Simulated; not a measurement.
# TaTi: energy landscapes

This session takes TaTi and sets out to strain the cell along the Voigt pattern (0, 1, 0, 0, 0, 0) and measure how stiffly every Ta atom is held.

Program: an electronic-structure code. Level of theory: DFT PBEsol, scalar-relativistic, plane waves, PAW. These are calculated values, not measurements.

## Step 1: The structure to begin with

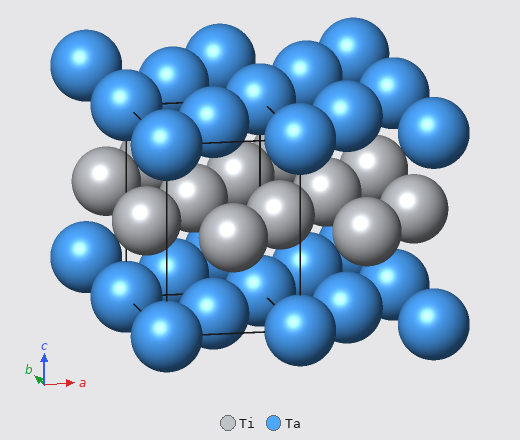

Start, viewed slightly off an axis; titanium light grey, tantalum blue. 2×2×1 cells are drawn. Atoms on the faces are drawn again on the opposite ones. The cell drawn here is the conventional one.

Coordinates:

```
CELL_PARAMETERS angstrom
1.63288 -2.29749 0.00000
1.63288 2.29749 0.00000
0.00000 0.00000 4.68413
ATOMIC_POSITIONS crystal
Ti 0.50000 0.50000 0.50000
Ta 0.00000 0.00000 0.00000
```

The structure comes from the Materials Project (structure only).

## Step 2: Probe: one point at the start

Contents of input.yaml:

```yaml
crystal:
  lattice:
    - [1.632875675, -2.29749265, 0.0]
    - [1.632875675, 2.29749265, 0.0]
    - [0.0, 0.0, 4.68412869]
  atoms:
    - { symbol: Ti, position: [0.5, 0.5, 0.5] }
    - { symbol: Ta, position: [0.0, 0.0, 0.0] }
basis:
  ecutwfc: 420
kpoints:
  mp_grid: { grid: [6, 6, 4] }
hamiltonian:
  xc: pbesol
scf:
  occupations: { method: gaussian, width: 0.1 }
output:
  forces: true
  stress: true
  eigenvalues: true
```

Output (excerpt; [...] marks lines left out):

```text
[...]
SCF converged after 7 iterations
Free energy (F): -12280.226162 eV
[...]
E sigma→0 (E₀):  -12280.215248 eV
Entropy (-TS):   -0.021828 eV (-10.914 meV/atom)
Fermi energy:    15.938333 eV
[...]
--- Forces (eV/Å), atoms counted from 1 ---
  atom   1  Ti     0.00000000    -0.00000000     0.00000000
  atom   2  Ta     0.00000000     0.00000000     0.00000000
[...]
--- Stress (GPa, compression-positive) ---
       -3.439197       0.000000       0.000000
        0.000000      -2.653329      -0.000000
        0.000000      -0.000000      -6.215624
  P = ⅓ Tr σ = -4.1027 GPa (-41.027 kbar)
--- Band table (eV; the first three rows and the last of 39) ---
  k-point 0: bands = ["-51.1352", "-40.2836", "-17.8984", "-17.2881", "-17.0475", "-16.4718", "-16.3943", "-16.3481", "8.8268", "12.4565", "14.8088", "16.6854", "16.7458", "16.9200", "17.1251", "18.6622", "18.7727"]
[...]
```

Wall time 3.1 s (1 thread of an Arm CPU, shared host); peak memory 0.35 GiB.

The cell is taken as given, not relaxed at this level.

## Step 3: The reference: the undisturbed cell on the scan's mesh

Changes to input.yaml since step 2:

```diff
@@ -11,3 +11,3 @@
 kpoints:
-  mp_grid: { grid: [6, 6, 4] }
+  mp_grid: { grid: [18, 18, 10] }
 hamiltonian:
@@ -15,3 +15,3 @@
 scf:
-  occupations: { method: gaussian, width: 0.1 }
+  occupations: { method: gaussian, width: 0.15 }
 output:
```

Output (excerpt; [...] marks lines left out):

```text
Warning: RAYON_NUM_THREADS=1 ignored (pool sized by the plan → 1); use --threads N
[...]
Pseudopotentials: kind: paw
Pseudopotential: Ti, paw, valence charge 12, recommended cutoff 420 eV (normal), Ti.paw
Pseudopotential: Ta, paw, valence charge 13, recommended cutoff 420 eV (normal), Ta.paw
Functional definition: PBEsol
[...]
Crystal: 2 atoms, lattice volume = 35.145 Å³
Basis set: ecut = 420 eV, 677 PW (Γ), exchange–correlation on 40×40×64 points (8 copies of the dense FFT grid, shifted against one another)
Bands: 17, of which v1, the nominal top of the filled ones, is band 13 counted from 1 (12 counted from 0)
Symmetry: 8 space group operations
Space group: Cmmm (ITA 65), of the structure as read, at distance tolerance 3.3e-5 Å
k-points: 546 of 3240
[...]
SCF iter   1: F=—  HF=-12280.293358 eV  |F-HF|=—  |Δ(HF+E_count)|=         —  Δρ=1.09e-2  dr2=9.55e-2  ethr=1.77e-3  ⟨swp⟩=4.7  Hψ=39591  notcnv=0
[...]
SCF iter   7: F=-12280.285813 eV  HF=-12280.285813 eV  |F-HF|=2.02e-8  |Δ(HF+E_count)|=   9.70e-8  Δρ=6.20e-6  dr2=2.57e-8  ethr=4.00e-10  ⟨swp⟩=3.3  Hψ=32919  notcnv=0
[...]
SCF converged after 7 iterations
Free energy (F): -12280.285813 eV
[...]
E sigma→0 (E₀):  -12280.265495 eV
Entropy (-TS):   -0.040637 eV (-20.318 meV/atom)
Fermi energy:    15.905320 eV
[...]
--- Forces (eV/Å), atoms counted from 1 ---
  atom   1  Ti    -0.00000000    -0.00000000     0.00000000
  atom   2  Ta    -0.00000000     0.00000000     0.00000000
[...]
--- Stress (GPa, compression-positive) ---
       -4.621432       0.000000       0.000000
        0.000000      -3.705166      -0.000000
        0.000000      -0.000000      -5.292174
  P = ⅓ Tr σ = -4.5396 GPa (-45.396 kbar)
--- Band table (eV; the first three rows and the last of 546) ---
  k-point 0: bands = ["-51.1197", "-40.2710", "-17.8875", "-17.2739", "-17.0308", "-16.4597", "-16.3879", "-16.3308", "8.8264", "12.4615", "14.8190", "16.6965", "16.7558", "16.9239", "17.1231", "18.6696", "18.7846"]
[...]
```

Run time: 26 s. Hardware: 1 thread of an Arm CPU, shared host; peak memory 0.58 GiB.

Reference values: F = -12280.2858 eV; pressure -4.54 GPa; largest force 0.000 eV/Å; gap on the mesh none (metal).

## Step 4: Next: a strain scan

The cell is strained by ε times the Voigt pattern (0, 1, 0, 0, 0, 0) (xx, yy, zz, yz, xz, xy; engineering shear), with fractional coordinates fixed (clamped ions). The stress on the pattern is the sum of the stress components weighted by it, tension positive.

## Step 5: At ε = -0.1500

Changes to input.yaml since step 3:

```diff
@@ -2,4 +2,4 @@
   lattice:
-    - [1.632875675, -2.29749265, 0.0]
-    - [1.632875675, 2.29749265, 0.0]
+    - [1.632875675, -1.9528687525, 0.0]
+    - [1.632875675, 1.9528687525, 0.0]
     - [0.0, 0.0, 4.68412869]
```

Output (excerpt; [...] marks lines left out):

```text
Warning: RAYON_NUM_THREADS=1 ignored (pool sized by the plan → 1); use --threads N
[...]
[... 4 set-up lines as earlier in the session ...]
[...]
Crystal: 2 atoms, lattice volume = 29.873 Å³
Basis set: ecut = 420 eV, 585 PW (Γ), exchange–correlation on 36×36×64 points (8 copies of the dense FFT grid, shifted against one another)
Bands: 17, of which v1, the nominal top of the filled ones, is band 13 counted from 1 (12 counted from 0)
[... 1 set-up line as earlier in the session ...]
Space group: Cmmm (ITA 65), of the structure as read, at distance tolerance 3.1e-5 Å
k-points: 546 of 3240
[...]
SCF iter   1: F=—  HF=-12279.799016 eV  |F-HF|=—  |Δ(HF+E_count)|=         —  Δρ=2.07e-2  dr2=3.80e-1  ethr=1.77e-3  ⟨swp⟩=4.9  Hψ=40265  notcnv=0
[...]
the search or the solves at the SCF's close seem to have found levels that the self-consistency loop had missed (the run counts 1). By its estimate they hold under 1e-12 electrons; where the run keeps them, the occupations were computed again with them
[...]
SCF converged after 7 iterations
Free energy (F): -12279.761681 eV
[...]
E sigma→0 (E₀):  -12279.745561 eV
Entropy (-TS):   -0.032239 eV (-16.119 meV/atom)
Fermi energy:    19.183263 eV
[...]
--- Forces (eV/Å), atoms counted from 1 ---
  atom   1  Ti     0.00000000     0.00000000    -0.00000000
  atom   2  Ta    -0.00000000     0.00000000     0.00000000
[...]
--- Stress (GPa, compression-positive) ---
       29.323038       0.000000       0.000000
        0.000000      38.839896      -0.000000
        0.000000      -0.000000      16.954741
  P = ⅓ Tr σ = 28.3726 GPa (283.726 kbar)
--- Band table (eV; the first three rows and the last of 546) ---
  k-point 0: bands = ["-47.6447", "-36.6892", "-14.5473", "-13.3559", "-13.0428", "-12.8460", "-12.4899", "-12.3690", "11.6232", "15.0367", "16.4264", "18.7829", "19.8810", "20.2420", "21.2033", "22.3780", "23.4798"]
[...]
```

Wall time 29 s (1 thread of an Arm CPU, shared host); peak memory 0.56 GiB.

## Step 6: Point ε = 0.1125

Changes to input.yaml since step 5:

```diff
@@ -2,4 +2,4 @@
   lattice:
-    - [1.632875675, -1.9528687525, 0.0]
-    - [1.632875675, 1.9528687525, 0.0]
+    - [1.632875675, -2.5559605731, 0.0]
+    - [1.632875675, 2.5559605731, 0.0]
     - [0.0, 0.0, 4.68412869]
```

Output (excerpt; [...] marks lines left out):

```text
[...]
SCF converged after 7 iterations
Free energy (F): -12279.951702 eV
[...]
E sigma→0 (E₀):  -12279.930124 eV
Entropy (-TS):   -0.043157 eV (-21.578 meV/atom)
Fermi energy:    14.038230 eV
[...]
--- Forces (eV/Å), atoms counted from 1 ---
  atom   1  Ti     0.00000000     0.00000000     0.00000000
  atom   2  Ta     0.00000000     0.00000000     0.00000000
[...]
--- Stress (GPa, compression-positive) ---
      -16.205094       0.000000       0.000000
        0.000000     -20.952078       0.000000
        0.000000       0.000000     -13.376221
  P = ⅓ Tr σ = -16.8445 GPa (-168.445 kbar)
--- Band table (eV; the first three rows and the last of 546) ---
  k-point 0: bands = ["-53.3268", "-42.3339", "-19.9769", "-19.5762", "-19.4642", "-18.5421", "-18.5371", "-18.5311", "7.3008", "11.0140", "13.7790", "14.4084", "14.5610", "15.4274", "15.5063", "16.1274", "16.4633"]
[...]
```

It took 34 s on 1 thread of an Arm CPU, shared host; peak memory 0.59 GiB.

## Step 7: Point ε = -0.0750

Changes to input.yaml since step 6:

```diff
@@ -2,4 +2,4 @@
   lattice:
-    - [1.632875675, -2.5559605731, 0.0]
-    - [1.632875675, 2.5559605731, 0.0]
+    - [1.632875675, -2.1251807012, 0.0]
+    - [1.632875675, 2.1251807012, 0.0]
     - [0.0, 0.0, 4.68412869]
```

Output (excerpt; [...] marks lines left out):

```text
Warning: RAYON_NUM_THREADS=1 ignored (pool sized by the plan → 1); use --threads N
[...]
[... 4 set-up lines as earlier in the session ...]
[...]
Crystal: 2 atoms, lattice volume = 32.509 Å³
Basis set: ecut = 420 eV, 621 PW (Γ), exchange–correlation on 36×36×64 points (8 copies of the dense FFT grid, shifted against one another)
Bands: 17, of which v1, the nominal top of the filled ones, is band 13 counted from 1 (12 counted from 0)
[... 1 set-up line as earlier in the session ...]
Space group: Cmmm (ITA 65), of the structure as read, at distance tolerance 3.2e-5 Å
k-points: 546 of 3240
[...]
SCF iter   1: F=—  HF=-12280.211847 eV  |F-HF|=—  |Δ(HF+E_count)|=         —  Δρ=1.45e-2  dr2=1.88e-1  ethr=1.77e-3  ⟨swp⟩=4.8  Hψ=39861  notcnv=0
[...]
SCF iter   7: F=-12280.196102 eV  HF=-12280.196102 eV  |F-HF|=3.19e-9  |Δ(HF+E_count)|=   3.23e-8  Δρ=6.77e-6  dr2=8.22e-9  ethr=4.00e-10  ⟨swp⟩=5.4  Hψ=37879  notcnv=0
[...]
SCF converged after 7 iterations
Free energy (F): -12280.196102 eV
[...]
E sigma→0 (E₀):  -12280.177029 eV
Entropy (-TS):   -0.038145 eV (-19.072 meV/atom)
Fermi energy:    17.420851 eV
[...]
--- Forces (eV/Å), atoms counted from 1 ---
  atom   1  Ti    -0.00000000     0.00000000     0.00000000
  atom   2  Ta     0.00000000     0.00000000     0.00000000
[...]
--- Stress (GPa, compression-positive) ---
        8.615813       0.000000       0.000000
        0.000000      15.200914       0.000000
        0.000000       0.000000       3.410202
  P = ⅓ Tr σ = 9.0756 GPa (90.756 kbar)
--- Band table (eV; the first three rows and the last of 546) ---
  k-point 0: bands = ["-49.4590", "-38.6109", "-16.2988", "-15.4606", "-15.1559", "-14.7882", "-14.6135", "-14.5152", "10.0910", "13.6293", "15.5720", "17.6335", "18.3272", "18.5344", "18.8706", "20.4697", "20.8078"]
[...]
```

It took 24 s on 1 thread of an Arm CPU, shared host; peak memory 0.56 GiB.

## Step 8: At ε = 0.0375

Changes to input.yaml since step 7:

```diff
@@ -2,4 +2,4 @@
   lattice:
-    - [1.632875675, -2.1251807012, 0.0]
-    - [1.632875675, 2.1251807012, 0.0]
+    - [1.632875675, -2.3836486244, 0.0]
+    - [1.632875675, 2.3836486244, 0.0]
     - [0.0, 0.0, 4.68412869]
```

Output (excerpt; [...] marks lines left out):

```text
Warning: RAYON_NUM_THREADS=1 ignored (pool sized by the plan → 1); use --threads N
[...]
[... 4 set-up lines as earlier in the session ...]
[...]
Crystal: 2 atoms, lattice volume = 36.463 Å³
Basis set: ecut = 420 eV, 713 PW (Γ), exchange–correlation on 40×40×64 points (8 copies of the dense FFT grid, shifted against one another)
Bands: 17, of which v1, the nominal top of the filled ones, is band 13 counted from 1 (12 counted from 0)
[... 2 set-up lines as earlier in the session ...]
k-points: 546 of 3240
[...]
SCF iter   1: F=—  HF=-12280.228824 eV  |F-HF|=—  |Δ(HF+E_count)|=         —  Δρ=9.77e-3  dr2=7.39e-2  ethr=1.77e-3  ⟨swp⟩=4.6  Hψ=39794  notcnv=0
[...]
SCF iter   7: F=-12280.223056 eV  HF=-12280.223056 eV  |F-HF|=1.82e-10  |Δ(HF+E_count)|=   1.12e-8  Δρ=3.90e-6  dr2=2.50e-9  ethr=3.75e-10  ⟨swp⟩=2.0  Hψ=34318  notcnv=0
[...]
SCF converged after 7 iterations
Free energy (F): -12280.223056 eV
[...]
E sigma→0 (E₀):  -12280.201809 eV
Entropy (-TS):   -0.042494 eV (-21.247 meV/atom)
Fermi energy:    15.234401 eV
[...]
--- Forces (eV/Å), atoms counted from 1 ---
  atom   1  Ti     0.00000000     0.00000000     0.00000000
  atom   2  Ta     0.00000000     0.00000000     0.00000000
[...]
--- Stress (GPa, compression-positive) ---
       -9.015563       0.000000       0.000000
        0.000000     -11.186085       0.000000
        0.000000       0.000000      -8.612048
  P = ⅓ Tr σ = -9.6046 GPa (-96.046 kbar)
--- Band table (eV; the first three rows and the last of 546) ---
  k-point 0: bands = ["-51.8929", "-41.0068", "-18.6249", "-18.0909", "-17.8872", "-17.2042", "-17.1589", "-17.1231", "8.2748", "11.9460", "14.4663", "15.9623", "16.0700", "16.2839", "16.5068", "17.7685", "17.9963"]
[...]
```

It took 29 s on 1 thread of an Arm CPU, shared host; peak memory 0.59 GiB.

[end of part 1 of 2]
